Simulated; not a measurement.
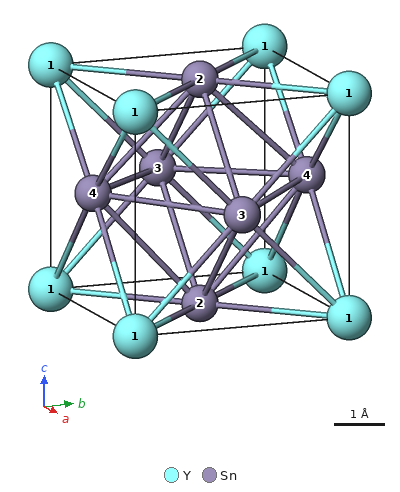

**Figure 1.** The structure (ball-and-stick view of the cell of the calculation, set on other vectors, seen slightly off an axis; atoms are numbered from 1 in the order of the input).

## Single-point calculation of YSn$_{3}$

The run: single-point calculation of YSn$_{3}$ (4 atoms in the cell). Method and program: DFT PBE, scalar-relativistic, plane waves, PAW, no spin polarisation.

The structure derives from an entry of the Crystallography Open Database. Figures and captions count atoms from 1; the log counts them from 0 in places.

**Input file**
```yaml
crystal:
  lattice:
    - [4.666, 0.0, 0.0]
    - [0.0, 4.666, 0.0]
    - [0.0, 0.0, 4.666]
  atoms:
    - { symbol: "Y", position: [0.0, 0.0, 0.0] }
    - { symbol: Sn, position: [0.0, 0.5, 0.5] }
    - { symbol: Sn, position: [0.5, 0.0, 0.5] }
    - { symbol: Sn, position: [0.5321474496, 0.5, 0.0] }
basis:
  ecutwfc: 420
  fft_grid_basis: typed
kpoints:
  mp_grid: { grid: [8, 8, 8] }
hamiltonian:
  xc: pbe
  pseudopotentials: { kind: paw }
scf:
  occupations: { method: gaussian, width: 0.05 }
output:
  forces: true
  stress: true
  eigenvalues: true
  bader: true
  write_density: true
  volumetric_format: npy
```

Hardware: 1 thread of Arm Neoverse N1, 98 GiB of memory available, shared host.

Run as:
```bash
dft run input.yaml --threads 1 --pin off --max-ram 2560MiB --backend cpu --events-out ev --progress --plain --runs-dir out
```

**Log**
```
Engine: dft, aarch64-unknown-linux-gnu
Pseudopotentials: kind: paw
Pseudopotential: Y, paw, valence charge 11, recommended cutoff 420 eV (normal), Y.paw
Pseudopotential: Sn, paw, valence charge 14, recommended cutoff 420 eV (normal), Sn.paw
Functional definition: PBE
  parameter kappa = 0.804
  parameter beta = 0.06672455060314922
  exchange = pbe_x(kappa = kappa, mu = beta*pi^2/3)
  correlation = pbe_c(beta = beta)
Crystal: 4 atoms, lattice volume = 101.586 Å³
Basis set: ecut = 420 eV, 1935 PW (Γ), exchange–correlation on 64×64×64 points (8 copies of the dense FFT grid, shifted against one another)
Bands: 32, of which v1, the nominal top of the filled ones, is band 27 counted from 1 (26 counted from 0)
Symmetry: 4 space group operations
Space group: Pmm2 (ITA 25), of the structure as read, at distance tolerance 4.7e-5 Å
k-points: 125 of 512 (time reversal used)
Non-local potential: Y, projectors of the file, l = 0: 3, l = 1: 2, l = 2: 2, l = 3: 1
Non-local potential: Sn, projectors of the file, l = 0: 2, l = 1: 2, l = 2: 2, l = 3: 2
PAW form: soft (Blöchl's): semilocal exchange-correlation on the pseudo side does not see the compensation charge
PAW one-centre angular grid: Y, 590 points (default); XC on 64 Gauss nodes
PAW one-centre angular grid: Sn, 590 points (default); XC on 64 Gauss nodes
Initial density: superposition of atomic densities (neutral atoms: chi_scale 0, normalization atom), corrected by the library's trained network
Initial wavefunctions: pseudopotential atomic-orbital guess
Functional: x = pbe(κ = 0.804, μ = 0.2195149727645171), c = pbe(β = 0.06672455060314922)
SCF iter   1: F=—  HF=-21922.959802 eV  |F-HF|=—  |Δ(HF+E_count)|=         —  Δρ=1.52e-3  dr2=6.99e-3  ethr=1.77e-3  ⟨swp⟩=6.4  Hψ=16921  notcnv=0
preconditioner: auto → Kerker (q_TF=auto, 2.448 Å⁻¹)  [metal: Δε(μ)=0.014 eV  Ē_g=18.554 eV  σ=0.050 eV  W_gap=0.16  n_scr=26 (ndim 8)  ℏωp=26.3 eV  f_vac=0.000  D(μ)=2.77/eV (n_scr^D=18)]
SCF iter   2: F=—  HF=-21922.959332 eV  |F-HF|=—  |Δ(HF+E_count)|=   4.70e-4  Δρ=9.40e-4  dr2=2.57e-3  ethr=1.32e-5  ⟨swp⟩=2.0  Hψ=5889  notcnv=0  defer=4
SCF iter   3: F=—  HF=-21922.958851 eV  |F-HF|=—  |Δ(HF+E_count)|=   4.81e-4  Δρ=2.22e-4  dr2=8.44e-5  ethr=4.85e-6  ⟨swp⟩=2.0  Hψ=4766  notcnv=0  defer=4
SCF iter   4: F=—  HF=-21922.958830 eV  |F-HF|=—  |Δ(HF+E_count)|=   2.07e-5  Δρ=8.74e-5  dr2=1.12e-5  ethr=1.59e-7  ⟨swp⟩=3.0  Hψ=6829  notcnv=0  defer=4
SCF iter   5: F=—  HF=-21922.958828 eV  |F-HF|=—  |Δ(HF+E_count)|=   1.77e-6  Δρ=2.14e-5  dr2=4.95e-7  ethr=2.12e-8  ⟨swp⟩=2.0  Hψ=7196  notcnv=0  defer=5
SCF iter   6: F=-21922.958828 eV  HF=-21922.958828 eV  |F-HF|=6.86e-9  |Δ(HF+E_count)|=   4.81e-8  Δρ=5.87e-6  dr2=4.54e-8  ethr=1.89e-10  ⟨swp⟩=9.0  Hψ=18752  notcnv=0
SCF 1 converged in 6 iterations: F = -21922.958828 eV  dr2 = 4.54e-8
  greatest PAW one-centre occupation: 0.993 electrons in one spin orbital (limit 2), on the Y atom at site 0 (counted from 0), in its partial waves of l = 0
SCF converged after 6 iterations
Free energy (F): -21922.958828 eV
Harris-Foulkes:  -21922.958828 eV  (|F-HF|=6.86e-9)
Internal energy: -21922.955313 eV  (E = F + TS)
E sigma→0 (E₀):  -21922.957071 eV
Entropy (-TS):   -0.003515 eV (-0.879 meV/atom)
Fermi energy:    12.353024 eV
--- Per-component energies (eV) ---
  E_band       = -283.024573
  E_kinetic    = 868.555228
  E_local      = -2901.672785  (includes V_loc(G=0)·N_el)
  E_nonlocal   = -47.315396
  E_hartree    = 1703.416198
  E_xc         = -1323.601533
  E_vxc        = -490.770758  (∫ρ·V_xc dr)
  E_paw        = -15234.049148  (= ΣΔE_a)
  E_vpaw       = -1118.648559  (= ΣTr[D̂ρ^β])
  E_aug_tail   = 0.000002  (compensation charges beyond the density's cutoff)
  E_ewald      = -4988.287879
  E_smearing   = -0.003515  (= −TS)
  E_closure    = -0.000000  (closes the sum)
  Σ components = -21922.958828   (vs F -21922.958828, Δ=0.00e0)
--- Forces (eV/Å), atoms counted from 1 ---
  atom   1  Y      0.39758627     0.00000000     0.00000000
  atom   2  Sn     0.26128907     0.00000000     0.00000000
  atom   3  Sn    -0.00640922     0.00000000     0.00000000
  atom   4  Sn    -0.65244846     0.00000000     0.00000000
  max |Σ_I F_I| component: 1.77e-5 eV/Å
--- Stress (GPa, compression-positive) ---
        2.573585       0.000000       0.000000
        0.000000       2.670755       0.000000
        0.000000       0.000000       2.480340
  P = ⅓ Tr σ = 2.5749 GPa (25.749 kbar)
--- Band table (eV; the first three rows and the last of 125) ---
  k-point 0: bands = ["-30.9081", "-10.9323", "-10.9307", "-10.9278", "-9.3078", "-9.3018", "-9.3007", "-9.3000", "-9.1741", "-9.1704", "-9.1262", "-9.1237", "-9.1235", "-9.1223", "-9.1185", "-9.0197", "-9.0181", "-9.0154", "-9.0041", "1.3666", "7.0302", "7.0955", "9.2018", "9.2092", "9.2631", "13.4822", "13.5827", "13.5845", "13.5913", "14.1129", "14.2127", "14.2996"]
  k-point 1: bands = ["-30.9080", "-10.9348", "-10.9347", "-10.9333", "-9.3022", "-9.2996", "-9.2898", "-9.2884", "-9.1707", "-9.1665", "-9.1265", "-9.1258", "-9.1228", "-9.1199", "-9.1194", "-9.0303", "-9.0263", "-9.0181", "-9.0085", "1.4824", "6.4626", "7.1378", "9.2550", "9.2633", "9.7458", "12.7373", "12.9371", "13.0617", "13.6316", "13.9862", "14.4328", "15.0479"]
  k-point 2: bands = ["-30.9078", "-10.9511", "-10.9409", "-10.9393", "-9.2989", "-9.2767", "-9.2617", "-9.2584", "-9.1659", "-9.1522", "-9.1408", "-9.1296", "-9.1197", "-9.1155", "-9.1128", "-9.0598", "-9.0555", "-9.0216", "-9.0181", "1.8227", "5.3772", "7.3679", "9.3677", "9.3682", "10.6122", "11.5155", "12.3657", "12.4863", "13.6896", "14.3394", "15.0434", "15.6258"]
  k-point 124: bands = ["-30.9063", "-10.9518", "-10.9514", "-10.9484", "-9.2445", "-9.2408", "-9.2394", "-9.2093", "-9.2070", "-9.2046", "-9.2027", "-9.1360", "-9.1355", "-9.1319", "-9.1018", "-9.0977", "-9.0211", "-9.0200", "-9.0177", "5.0372", "5.0417", "5.0644", "7.2601", "8.5999", "8.6138", "8.6235", "13.0325", "14.6932", "14.7086", "15.5061", "15.5363", "15.5398"]
--- Bader charges: 4 sites ---
  site symbol  charge [e]  shift [e]
     0      Y      1.4264     0.0000
     1     Sn     -0.4769     0.0000
     2     Sn     -0.4706     0.0000
     3     Sn     -0.4789     0.0000
  estimated error of the sums over rays = 5.1e-4 e
```

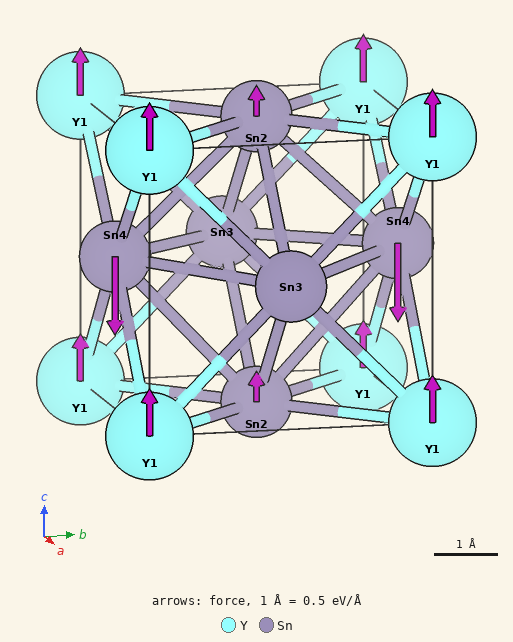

**Figure 2.** Forces on the atoms as pink arrows (ball-and-stick view of the cell of the calculation, set on other vectors, seen slightly off an axis; atoms are numbered from 1 in the order of the input); the smallest are left out. The largest act on Sn4 (0.65 eV/Å); Y1 (0.40 eV/Å); Sn2 (0.26 eV/Å). The geometry is not a stationary point of this energy.

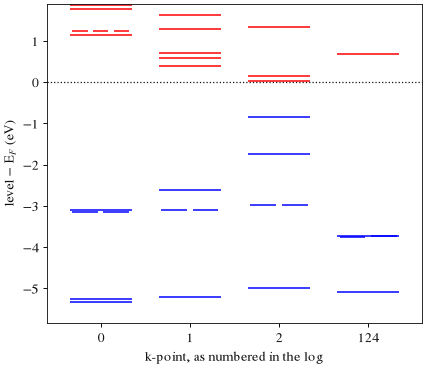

**Figure 3.** Kohn–Sham levels near the Fermi level (dotted) at the few k-points that the log prints; levels within 0.02 eV of each other stand side by side. The system is metallic on the full mesh.

**Results in brief**

```json
{"quantity": "outcome", "value": "converged"}
{"quantity": "space group (tolerance 0.01 Å)", "value": "Pmm2 (25)"}
{"quantity": "electrons treated", "value": "53"}
{"quantity": "free energy", "value": "−21922.9588 eV"}
{"quantity": "Fermi energy", "value": "12.353 eV"}
{"quantity": "gap on the k-point mesh", "value": "none (metallic)"}
{"quantity": "pressure", "value": "2.57 GPa"}
{"quantity": "largest force (length of the vector)", "value": "0.652 eV/Å"}
{"quantity": "wall time", "value": "95 s"}
{"quantity": "peak memory", "value": "0.51 GiB"}
```
